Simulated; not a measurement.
Geometry relaxation, with input and output: Mo (part 1 of 2)

Mo (slab, 9 atoms in the cell), computed with DFT LDA, scalar-relativistic, plane waves, PAW, no spin polarisation.

The structure derives from an entry of the Crystallography Open Database. Figures and captions count atoms from 1; the log counts them from 0 in places.

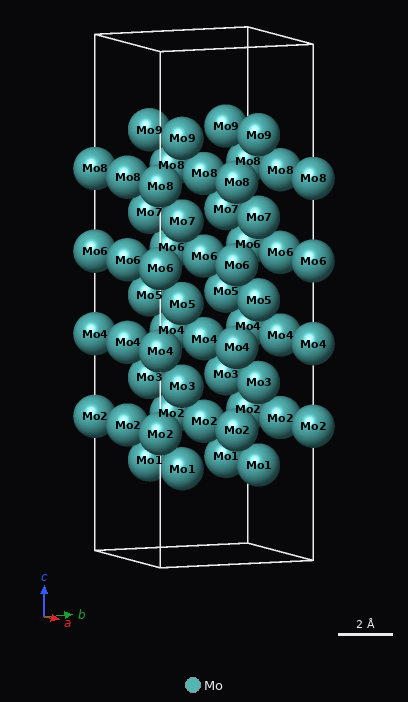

The structure as given in the input (spheres-only view of the 2 × 2 repeat of the cell, with the vacuum cut short, seen slightly off an axis; atoms are numbered from 1 in the order of the input).

## The input
```yaml
crystal:
  lattice:
    - [3.1113246203, 0.0, 0.0]
    - [0.0, 3.1113246203, 0.0]
    - [0.0, 0.0, 27.4452984811]
  atoms:
    - { symbol: Mo, position: [0.5, 0.5, 0.2732708484] }
    - { symbol: Mo, position: [0.0, 0.0, 0.3299531363] }
    - { symbol: Mo, position: [0.5, 0.5, 0.3866354242] }
    - { symbol: Mo, position: [0.0, 0.0, 0.4433177121] }
    - { symbol: Mo, position: [0.5, 0.5, 0.5] }
    - { symbol: Mo, position: [0.0, 0.0, 0.5566822879] }
    - { symbol: Mo, position: [0.5, 0.5, 0.6133645758] }
    - { symbol: Mo, position: [0.0, 0.0, 0.6700468637] }
    - { symbol: Mo, position: [0.5, 0.5, 0.7267291516] }
basis:
  ecutwfc: 420
kpoints:
  mp_grid: { grid: [11, 11, 1] }
hamiltonian:
  xc: lda
scf:
  occupations: { method: gaussian, width: 0.1 }
output:
  forces: true
  eigenvalues: true
  write_density: true
  write_potential: true
  elf: true
  volumetric_format: npy
relax:
  adjacent_minimum: "off"
  f_tol: 0.02
  max_steps: 60
efield:
  axis: 3
  dipole_correction: true
```

Hardware: 1 thread of Intel Xeon @ 2.50GHz (Skylake/Cascade Lake), 189 GiB of memory available, shared host.

Launched with:
```bash
dft run input.yaml --threads 1 --pin off --max-ram 2560MiB --backend cpu --events-out ev --progress --plain --runs-dir out
```

## The program's output
```
Engine: dft, x86_64-unknown-linux-gnu
Pseudopotentials: kind: paw
Pseudopotential: Mo, paw, valence charge 14, recommended cutoff 420 eV (normal), Mo.paw
Functional definition: SPW92
  exchange = slater_x
  correlation = pw_c
Crystal: 9 atoms, lattice volume = 265.680 Å³
Basis set: ecut = 420 eV, 5243 PW (Γ)
Bands: 76, of which v1, the nominal top of the filled ones, is band 63 counted from 1 (62 counted from 0)
Symmetry: 8 space group operations
k-points: 21 of 121
Non-local potential: Mo, projectors of the file, l = 0: 3, l = 1: 2, l = 2: 2, l = 3: 1
PAW form: soft (Blöchl's): semilocal exchange-correlation on the pseudo side does not see the compensation charge
PAW frozen core: Mo, regenerated for the run's functional, and the local potential with it (the file was generated under x = pbe(κ = 0.804, μ = 0.2195149727645171), c = pbe(β = 0.06672455060314922))
PAW one-centre angular grid: Mo, 590 points (default); XC on 64 Gauss nodes
Initial density: superposition of atomic densities (neutral atoms: chi_scale 0, normalization atom), corrected by the library's trained network
Initial wavefunctions: pseudopotential atomic-orbital guess
Functional: x = slater, c = lda
SCF iter   1: F=—  HF=-43581.022008 eV  |F-HF|=—  |Δ(HF+E_count)|=         —  Δρ=1.16e-2  dr2=3.79e0  ethr=1.77e-3  p=0.000 e·Å  D=2.72e-13 V/Å  ΔV_dip=-0.00 eV  dr2_dipole=1.86e-9  V_vac-E_F(+/−)=4.27/4.27 eV  ⟨swp⟩=8.2  Hψ=7463  notcnv=0
efield: sawtooth ramp at fractional position 0.9500 (placed from the atoms, in the widest stretch of the axis that holds none; the zero of the levels goes with the place), width 0.1000; the density the first Hamiltonian is built on has a dipole p = 0.000 e·Å; the dipole correction subtracts the counter field D = 2.72e-13 V/Å, which shifts the + side's vacuum level by -0.00 eV against the − side's; the planar-averaged density in the ramp window peaks in size at 8.9e-5 e/Å³
preconditioner: auto → LDOS  [metal: Δε(μ)=0.041 eV  Ē_g=4.000 eV  σ=0.100 eV  W_gap=0.22  n_scr=64 (ndim 8)  ℏωp=16.7 eV  f_vac=0.424  D(μ)=5.92/eV (n_scr^D=16)  β→1.0]
SCF iter   2: F=—  HF=-43580.971558 eV  |F-HF|=—  |Δ(HF+E_count)|=   5.04e-2  Δρ=7.75e-3  dr2=8.77e-1  ethr=1.77e-3  p=0.000 e·Å  D=6.30e-6 V/Å  ΔV_dip=-0.00 eV  dr2_dipole=1.80e-7  V_vac-E_F(+/−)=4.29/4.29 eV  ⟨swp⟩=2.0  Hψ=1959  notcnv=0  defer=94
SCF iter   3: F=—  HF=-43580.935872 eV  |F-HF|=—  |Δ(HF+E_count)|=   3.57e-2  Δρ=2.45e-3  dr2=3.09e-2  ethr=6.96e-4  p=0.000 e·Å  D=5.72e-7 V/Å  ΔV_dip=-0.00 eV  dr2_dipole=3.89e-10  V_vac-E_F(+/−)=4.27/4.27 eV  ⟨swp⟩=2.0  Hψ=2100  notcnv=0  defer=107
SCF iter   4: F=—  HF=-43580.932877 eV  |F-HF|=—  |Δ(HF+E_count)|=   3.00e-3  Δρ=6.13e-4  dr2=2.91e-3  ethr=2.45e-5  p=0.000 e·Å  D=1.20e-6 V/Å  ΔV_dip=-0.00 eV  dr2_dipole=2.54e-10  V_vac-E_F(+/−)=4.27/4.27 eV  ⟨swp⟩=3.0  Hψ=2235  notcnv=0  defer=107
SCF iter   5: F=—  HF=-43580.933197 eV  |F-HF|=—  |Δ(HF+E_count)|=   3.21e-4  Δρ=1.46e-4  dr2=1.59e-4  ethr=2.31e-6  p=0.000 e·Å  D=6.77e-7 V/Å  ΔV_dip=-0.00 eV  dr2_dipole=2.61e-9  V_vac-E_F(+/−)=4.27/4.27 eV  ⟨swp⟩=2.2  Hψ=2089  notcnv=0  defer=30
SCF iter   6: F=—  HF=-43580.933202 eV  |F-HF|=—  |Δ(HF+E_count)|=   5.05e-6  Δρ=6.74e-5  dr2=2.48e-5  ethr=1.26e-7  p=0.000 e·Å  D=1.25e-7 V/Å  ΔV_dip=-0.00 eV  dr2_dipole=1.25e-11  V_vac-E_F(+/−)=4.27/4.27 eV  ⟨swp⟩=2.3  Hψ=2049  notcnv=0  defer=30
SCF iter   7: F=-43580.933201 eV  HF=-43580.933203 eV  |F-HF|=1.80e-6  |Δ(HF+E_count)|=   8.76e-7  Δρ=2.32e-5  dr2=3.08e-6  ethr=7.94e-9  p=-0.000 e·Å  D=-2.34e-9 V/Å  ΔV_dip=0.00 eV  dr2_dipole=5.23e-11  V_vac-E_F(+/−)=4.27/4.27 eV  ⟨swp⟩=21.3  Hψ=17314  notcnv=0
WARN: efield: at this solve's end the planar-averaged density reaches 1.02e-5 e/Å³ inside the ramp window [0.9136, 0.0864] (bound 1e-5 e/Å³), and -1.06e-6 e/Å³ on another of its planes; by the running means of the window's planes the mean density over a ramp is at most 1.02e-5 e/Å³, which is held to the bound (the quickstart, § The vacuum guard, A window that rings); the window's nearer edge stands 5.13 Å from this solve's nearest atom along the axis. Its work functions, free energy, forces, stress, dipole, levels and responses can be off, and this figure does not tell by how much. A short vacuum, a low `basis.ecutwfc` or `basis.ecutrho_ratio` and negative occupations (`scf.occupations.method`) can put density there. See the manual's quickstart, § The vacuum guard
SCF 1 converged in 7 iterations: F = -43580.933201 eV  dr2 = 3.08e-6
  Residual-converged pass: ⟨swp⟩=1.1  Hψ=1682  notcnv=0  max |occ|·‖R‖ = 7.0e-9 eV (tolerance 1.0e-8 eV)  dr2=3.08e-6  dr2_onsite=4.69e-8  max |Δocc| = 7.9e-11
  greatest PAW one-centre occupation: 0.999 electrons in one spin orbital (limit 2), on the Mo atom at site 1 (counted from 0), in its partial waves of l = 0
relax step   1: F+E_penalty+E_count = -43580.93320122 eV  Δ(F+E_penalty+E_count) = +0.000e0 eV  max|allowed force component| = 1.724e0 eV/Å  Δτ_max = 0.0000 Å  (7 SCF iters, dr2 threshold 1.00e-5 eV, accepted)
Initial density: handed on by an earlier stage of this run
Initial wavefunctions: those handed on with the density
iter 1 solved again at ethr=1.04e-3 eV; its pass at ethr=3.10e-3 eV (dr2=1.32e0 eV) is discarded
SCF iter   1: F=—  HF=-43581.279542 eV  |F-HF|=—  |Δ(HF+E_count)|=         —  Δρ=1.62e-2  dr2=1.40e0  ethr=1.04e-3  p=-0.000 e·Å  D=-2.34e-9 V/Å  ΔV_dip=0.00 eV  dr2_dipole=1.60e-11  V_vac-E_F(+/−)=4.32/4.32 eV  ⟨swp⟩=1.7  Hψ=5839  notcnv=0  defer=79
efield: sawtooth ramp at fractional position 0.9500 (handed on by an earlier solve), width 0.1000; the density the first Hamiltonian is built on has a dipole p = -0.000 e·Å; the dipole correction subtracts the counter field D = -2.34e-9 V/Å, which shifts the + side's vacuum level by +0.00 eV against the − side's; the planar-averaged density in the ramp window peaks in size at 1.0e-5 e/Å³
preconditioner: auto → LDOS  [metal: Δε(μ)=0.008 eV  Ē_g=4.189 eV  σ=0.100 eV  W_gap=0.05  n_scr=64 (ndim 8)  ℏωp=16.7 eV  f_vac=0.439  D(μ)=7.93/eV (n_scr^D=64)  β→1.0]
SCF iter   2: F=—  HF=-43581.204850 eV  |F-HF|=—  |Δ(HF+E_count)|=   7.47e-2  Δρ=9.22e-3  dr2=5.75e-1  ethr=1.04e-3  p=-0.000 e·Å  D=-2.02e-7 V/Å  ΔV_dip=0.00 eV  dr2_dipole=3.73e-12  V_vac-E_F(+/−)=4.25/4.25 eV  ⟨swp⟩=2.8  Hψ=2557  notcnv=0  defer=79
SCF iter   3: F=—  HF=-43581.149438 eV  |F-HF|=—  |Δ(HF+E_count)|=   5.54e-2  Δρ=3.25e-3  dr2=7.10e-2  ethr=4.56e-4  p=0.000 e·Å  D=1.56e-6 V/Å  ΔV_dip=-0.00 eV  dr2_dipole=6.73e-10  V_vac-E_F(+/−)=4.28/4.28 eV  ⟨swp⟩=2.5  Hψ=2732  notcnv=0  defer=81
SCF iter   4: F=—  HF=-43581.142635 eV  |F-HF|=—  |Δ(HF+E_count)|=   6.80e-3  Δρ=5.49e-4  dr2=1.29e-3  ethr=5.64e-5  p=0.000 e·Å  D=7.70e-7 V/Å  ΔV_dip=-0.00 eV  dr2_dipole=5.50e-10  V_vac-E_F(+/−)=4.28/4.28 eV  ⟨swp⟩=2.3  Hψ=2074  notcnv=0  defer=82
SCF iter   5: F=—  HF=-43581.142248 eV  |F-HF|=—  |Δ(HF+E_count)|=   3.87e-4  Δρ=2.85e-4  dr2=7.05e-4  ethr=1.03e-6  p=0.000 e·Å  D=4.74e-7 V/Å  ΔV_dip=-0.00 eV  dr2_dipole=6.25e-10  V_vac-E_F(+/−)=4.27/4.27 eV  ⟨swp⟩=3.0  Hψ=3025  notcnv=0  defer=80
SCF iter   6: F=—  HF=-43581.142236 eV  |F-HF|=—  |Δ(HF+E_count)|=   1.16e-5  Δρ=1.16e-4  dr2=8.02e-5  ethr=7.94e-8  p=0.000 e·Å  D=3.16e-7 V/Å  ΔV_dip=-0.00 eV  dr2_dipole=6.82e-12  V_vac-E_F(+/−)=4.27/4.27 eV  ⟨swp⟩=21.9  Hψ=17873  notcnv=0
SCF iter   7: F=-43581.142236 eV  HF=-43581.142239 eV  |F-HF|=2.81e-6  |Δ(HF+E_count)|=   2.49e-6  Δρ=2.41e-5  dr2=5.19e-6  ethr=6.36e-8  p=0.000 e·Å  D=1.55e-7 V/Å  ΔV_dip=-0.00 eV  dr2_dipole=6.04e-12  V_vac-E_F(+/−)=4.27/4.27 eV  ⟨swp⟩=15.8  Hψ=16970  notcnv=0
SCF 2 converged in 7 iterations: F = -43581.142236 eV  dr2 = 5.19e-6
relax step   2: F+E_penalty+E_count = -43581.14223605 eV  Δ(F+E_penalty+E_count) = -2.090e-1 eV  max|allowed force component| = 1.219e0 eV/Å  Δτ_max = 0.1976 Å  (7 SCF iters, dr2 threshold 1.00e-4 eV, accepted)
iter 1 solved again at ethr=3.08e-3 eV; its pass at ethr=3.10e-3 eV (dr2=3.88e0 eV) is discarded
SCF iter   1: F=—  HF=-43581.402344 eV  |F-HF|=—  |Δ(HF+E_count)|=         —  Δρ=1.41e-2  dr2=3.90e0  ethr=3.08e-3  p=0.000 e·Å  D=1.55e-7 V/Å  ΔV_dip=-0.00 eV  dr2_dipole=2.29e-11  V_vac-E_F(+/−)=4.21/4.21 eV  ⟨swp⟩=1.0  Hψ=5213  notcnv=0  defer=56
efield: sawtooth ramp at fractional position 0.9500 (handed on by an earlier solve), width 0.1000; the density the first Hamiltonian is built on has a dipole p = 0.000 e·Å; the dipole correction subtracts the counter field D = 1.55e-7 V/Å, which shifts the + side's vacuum level by -0.00 eV against the − side's; the planar-averaged density in the ramp window peaks in size at 5.2e-6 e/Å³
preconditioner: auto → LDOS  [metal: Δε(μ)=0.011 eV  Ē_g=4.184 eV  σ=0.100 eV  W_gap=0.06  n_scr=64 (ndim 8)  ℏωp=16.7 eV  f_vac=0.441  D(μ)=7.11/eV (n_scr^D=46)  β→1.0]
SCF iter   2: F=—  HF=-43581.300662 eV  |F-HF|=—  |Δ(HF+E_count)|=   1.02e-1  Δρ=5.46e-3  dr2=1.11e-1  ethr=3.08e-3  p=-0.000 e·Å  D=-3.44e-8 V/Å  ΔV_dip=0.00 eV  dr2_dipole=2.83e-11  V_vac-E_F(+/−)=4.18/4.18 eV  ⟨swp⟩=2.3  Hψ=1712  notcnv=0  defer=56
SCF iter   3: F=—  HF=-43581.286926 eV  |F-HF|=—  |Δ(HF+E_count)|=   1.37e-2  Δρ=4.56e-3  dr2=1.14e-1  ethr=8.81e-5  p=0.000 e·Å  D=2.24e-7 V/Å  ΔV_dip=-0.00 eV  dr2_dipole=2.35e-11  V_vac-E_F(+/−)=4.21/4.21 eV  ⟨swp⟩=3.0  Hψ=3499  notcnv=0  defer=71
SCF iter   4: F=—  HF=-43581.272001 eV  |F-HF|=—  |Δ(HF+E_count)|=   1.49e-2  Δρ=9.05e-4  dr2=4.48e-3  ethr=8.81e-5  p=0.000 e·Å  D=5.70e-7 V/Å  ΔV_dip=-0.00 eV  dr2_dipole=6.76e-13  V_vac-E_F(+/−)=4.21/4.21 eV  ⟨swp⟩=2.0  Hψ=2187  notcnv=0  defer=73
SCF iter   5: F=—  HF=-43581.272090 eV  |F-HF|=—  |Δ(HF+E_count)|=   8.91e-5  Δρ=1.53e-4  dr2=2.10e-4  ethr=3.56e-6  p=0.000 e·Å  D=2.39e-7 V/Å  ΔV_dip=-0.00 eV  dr2_dipole=4.35e-12  V_vac-E_F(+/−)=4.22/4.22 eV  ⟨swp⟩=2.7  Hψ=2661  notcnv=0  defer=81
SCF iter   6: F=-43581.272059 eV  HF=-43581.272066 eV  |F-HF|=7.47e-6  |Δ(HF+E_count)|=   2.36e-5  Δρ=5.01e-5  dr2=1.13e-5  ethr=7.37e-8  p=0.000 e·Å  D=1.15e-7 V/Å  ΔV_dip=-0.00 eV  dr2_dipole=7.02e-14  V_vac-E_F(+/−)=4.22/4.22 eV  ⟨swp⟩=20.7  Hψ=17952  notcnv=0
SCF 3 converged in 6 iterations: F = -43581.272059 eV  dr2 = 1.13e-5
relax step   3: F+E_penalty+E_count = -43581.27205888 eV  Δ(F+E_penalty+E_count) = -1.298e-1 eV  max|allowed force component| = 2.430e-1 eV/Å  Δτ_max = 0.1069 Å  (6 SCF iters, dr2 threshold 9.28e-5 eV, accepted)
iter 1 solved again at ethr=8.64e-4 eV; its pass at ethr=3.10e-3 eV (dr2=1.09e0 eV) is discarded
SCF iter   1: F=—  HF=-43581.330269 eV  |F-HF|=—  |Δ(HF+E_count)|=         —  Δρ=7.87e-3  dr2=1.08e0  ethr=8.64e-4  p=0.000 e·Å  D=1.15e-7 V/Å  ΔV_dip=-0.00 eV  dr2_dipole=2.57e-12  V_vac-E_F(+/−)=4.24/4.24 eV  ⟨swp⟩=1.0  Hψ=4609  notcnv=0  defer=85
efield: sawtooth ramp at fractional position 0.9500 (handed on by an earlier solve), width 0.1000; the density the first Hamiltonian is built on has a dipole p = 0.000 e·Å; the dipole correction subtracts the counter field D = 1.15e-7 V/Å, which shifts the + side's vacuum level by -0.00 eV against the − side's; the planar-averaged density in the ramp window peaks in size at 6.0e-6 e/Å³
preconditioner: auto → LDOS  [metal: Δε(μ)=0.029 eV  Ē_g=4.142 eV  σ=0.100 eV  W_gap=0.16  n_scr=64 (ndim 8)  ℏωp=16.7 eV  f_vac=0.436  D(μ)=6.67/eV (n_scr^D=38)  β→1.0]
SCF iter   2: F=—  HF=-43581.305613 eV  |F-HF|=—  |Δ(HF+E_count)|=   2.47e-2  Δρ=4.50e-3  dr2=1.42e-1  ethr=8.57e-4  p=-0.000 e·Å  D=-4.79e-7 V/Å  ΔV_dip=0.00 eV  dr2_dipole=9.83e-14  V_vac-E_F(+/−)=4.27/4.27 eV  ⟨swp⟩=2.0  Hψ=1881  notcnv=0  defer=85
SCF iter   3: F=—  HF=-43581.296554 eV  |F-HF|=—  |Δ(HF+E_count)|=   9.06e-3  Δρ=2.96e-3  dr2=7.18e-2  ethr=1.13e-4  p=-0.000 e·Å  D=-1.36e-7 V/Å  ΔV_dip=0.00 eV  dr2_dipole=3.23e-12  V_vac-E_F(+/−)=4.24/4.24 eV  ⟨swp⟩=2.8  Hψ=2250  notcnv=0  defer=85
SCF iter   4: F=—  HF=-43581.291756 eV  |F-HF|=—  |Δ(HF+E_count)|=   4.80e-3  Δρ=6.01e-4  dr2=2.98e-3  ethr=5.70e-5  p=-0.000 e·Å  D=-2.24e-7 V/Å  ΔV_dip=0.00 eV  dr2_dipole=2.40e-11  V_vac-E_F(+/−)=4.24/4.24 eV  ⟨swp⟩=2.0  Hψ=2011  notcnv=0  defer=85
SCF iter   5: F=—  HF=-43581.291616 eV  |F-HF|=—  |Δ(HF+E_count)|=   1.39e-4  Δρ=3.08e-4  dr2=7.94e-4  ethr=2.36e-6  p=-0.000 e·Å  D=-9.69e-8 V/Å  ΔV_dip=0.00 eV  dr2_dipole=2.05e-11  V_vac-E_F(+/−)=4.24/4.24 eV  ⟨swp⟩=2.0  Hψ=2187  notcnv=0  defer=85
SCF iter   6: F=—  HF=-43581.291565 eV  |F-HF|=—  |Δ(HF+E_count)|=   5.18e-5  Δρ=4.71e-5  dr2=1.98e-5  ethr=6.30e-7  p=-0.000 e·Å  D=-6.67e-8 V/Å  ΔV_dip=0.00 eV  dr2_dipole=2.11e-11  V_vac-E_F(+/−)=4.23/4.23 eV  ⟨swp⟩=2.0  Hψ=2010  notcnv=0  defer=85
SCF iter   7: F=-43581.291560 eV  HF=-43581.291561 eV  |F-HF|=7.21e-7  |Δ(HF+E_count)|=   3.59e-6  Δρ=1.22e-5  dr2=1.15e-6  ethr=2.93e-9  p=-0.000 e·Å  D=-2.14e-8 V/Å  ΔV_dip=0.00 eV  dr2_dipole=2.86e-12  V_vac-E_F(+/−)=4.23/4.23 eV  ⟨swp⟩=21.8  Hψ=16408  notcnv=0
SCF 4 converged in 7 iterations: F = -43581.291560 eV  dr2 = 1.15e-6
  Residual-converged pass: ⟨swp⟩=1.0  Hψ=1681  notcnv=0  max |occ|·‖R‖ = 7.0e-9 eV (tolerance 1.0e-8 eV)  dr2=1.15e-6  dr2_onsite=9.50e-9  max |Δocc| = 2.1e-10
relax step   4: F+E_penalty+E_count = -43581.29156030 eV  Δ(F+E_penalty+E_count) = -1.950e-2 eV  max|allowed force component| = 3.325e-2 eV/Å  Δτ_max = 0.0521 Å  (7 SCF iters, dr2 threshold 3.69e-6 eV, accepted)
SCF iter   1: F=—  HF=-43581.291271 eV  |F-HF|=—  |Δ(HF+E_count)|=         —  Δρ=3.55e-4  dr2=1.97e-3  ethr=1.81e-5  p=-0.000 e·Å  D=-2.14e-8 V/Å  ΔV_dip=0.00 eV  dr2_dipole=2.59e-11  V_vac-E_F(+/−)=4.23/4.23 eV  ⟨swp⟩=1.5  Hψ=2067  notcnv=0
efield: sawtooth ramp at fractional position 0.9500 (handed on by an earlier solve), width 0.1000; the density the first Hamiltonian is built on has a dipole p = -0.000 e·Å; the dipole correction subtracts the counter field D = -2.14e-8 V/Å, which shifts the + side's vacuum level by +0.00 eV against the − side's; the planar-averaged density in the ramp window peaks in size at 5.9e-6 e/Å³
preconditioner: auto → LDOS  [metal: Δε(μ)=0.020 eV  Ē_g=4.140 eV  σ=0.100 eV  W_gap=0.11  n_scr=64 (ndim 8)  ℏωp=16.7 eV  f_vac=0.436  D(μ)=6.79/eV (n_scr^D=46)  β→1.0]
SCF iter   2: F=—  HF=-43581.291214 eV  |F-HF|=—  |Δ(HF+E_count)|=   5.70e-5  Δρ=1.83e-4  dr2=2.15e-4  ethr=1.56e-6  p=0.000 e·Å  D=2.58e-8 V/Å  ΔV_dip=-0.00 eV  dr2_dipole=4.06e-12  V_vac-E_F(+/−)=4.23/4.23 eV  ⟨swp⟩=1.0  Hψ=1848  notcnv=0
SCF iter   3: F=—  HF=-43581.291203 eV  |F-HF|=—  |Δ(HF+E_count)|=   1.05e-5  Δρ=1.42e-4  dr2=1.48e-4  ethr=1.71e-7  p=0.000 e·Å  D=3.99e-9 V/Å  ΔV_dip=-0.00 eV  dr2_dipole=2.50e-15  V_vac-E_F(+/−)=4.23/4.23 eV  ⟨swp⟩=2.8  Hψ=2251  notcnv=0
SCF iter   4: F=—  HF=-43581.291188 eV  |F-HF|=—  |Δ(HF+E_count)|=   1.56e-5  Δρ=3.67e-5  dr2=9.10e-6  ethr=1.17e-7  p=0.000 e·Å  D=6.03e-9 V/Å  ΔV_dip=-0.00 eV  dr2_dipole=1.90e-13  V_vac-E_F(+/−)=4.23/4.23 eV  ⟨swp⟩=2.0  Hψ=1915  notcnv=0
SCF iter   5: F=—  HF=-43581.291650 eV  |F-HF|=—  |Δ(HF+E_count)|=   4.62e-4  Δρ=1.51e-5  dr2=1.57e-6  ethr=7.22e-9  p=0.000 e·Å  D=6.03e-9 V/Å  ΔV_dip=-0.00 eV  dr2_dipole=4.05e-12  V_vac-E_F(+/−)=4.23/4.23 eV  ⟨swp⟩=2.0  Hψ=2113  notcnv=0
SCF iter   6: F=-43581.291649 eV  HF=-43581.291650 eV  |F-HF|=5.62e-8  |Δ(HF+E_count)|=   1.33e-7  Δρ=2.86e-6  dr2=6.63e-8  ethr=7.94e-11  p=-0.000 e·Å  D=-1.23e-10 V/Å  ΔV_dip=0.00 eV  dr2_dipole=5.49e-13  V_vac-E_F(+/−)=4.23/4.23 eV  ⟨swp⟩=14.9  Hψ=14147  notcnv=0
SCF 5 converged in 6 iterations: F = -43581.291649 eV  dr2 = 6.63e-8
relax step   5: F+E_penalty+E_count = -43581.29164948 eV  Δ(F+E_penalty+E_count) = -8.918e-5 eV  max|allowed force component| = 4.178e-3 eV/Å  Δτ_max = 0.0027 Å  (6 SCF iters, accepted)
```

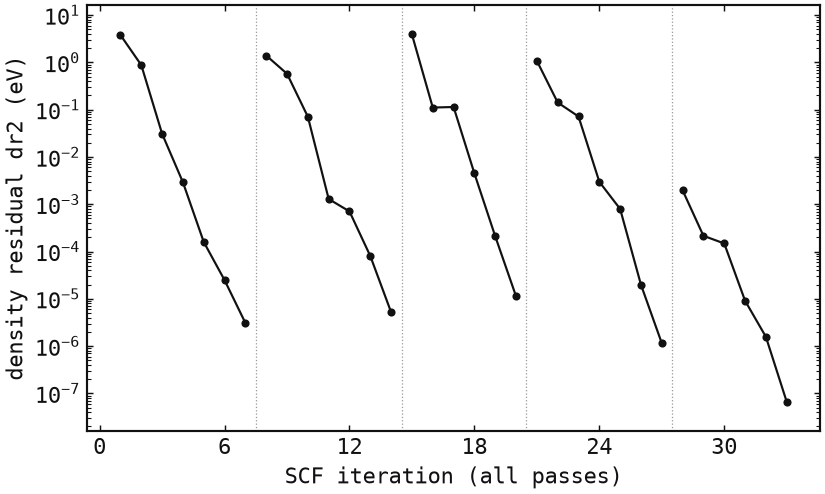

Convergence of the self-consistent field: density residual dr2 against the SCF iteration. The dotted lines part the SCF passes of the relaxation: geometry steps, rejected trials and re-solves on a re-selected basis. The 5 passes take 6 to 7 iterations each, 33 in all.

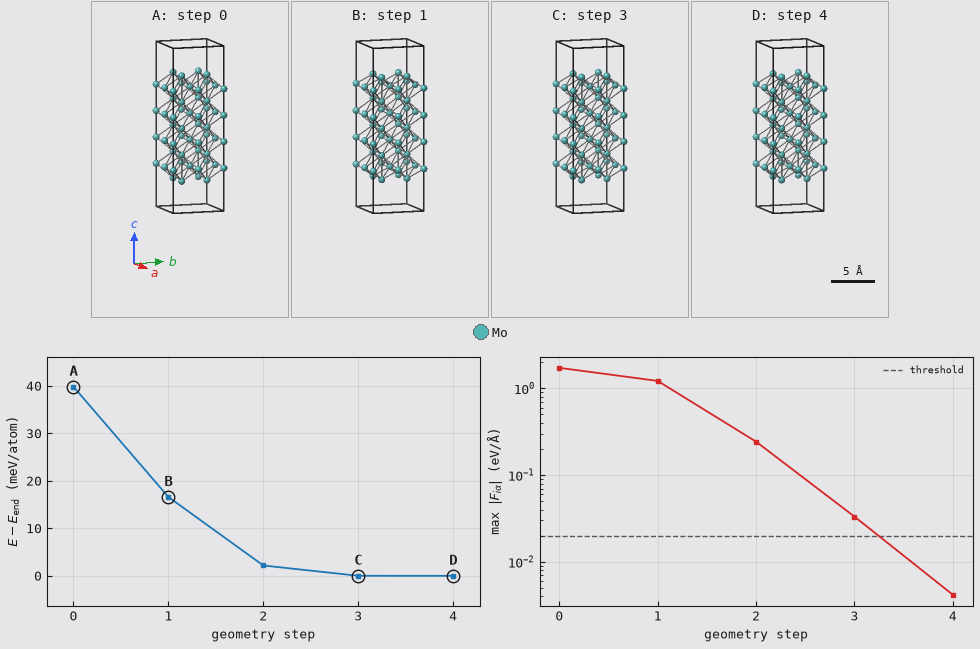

Frames of the relaxation (ball-and-stick view of the 2 × 2 repeat of the cell, with the vacuum cut short, seen slightly off an axis) above the curves, on which the letters mark them (the first geometry is step 0 here and step 1 in the log).

Timing: the LDA relaxation behind this (9 atoms in its input) took 7 min of wall time on one thread of Intel Xeon at 2.5 GHz (Skylake/Cascade Lake). The machine was shared with other jobs. The program was a development build.
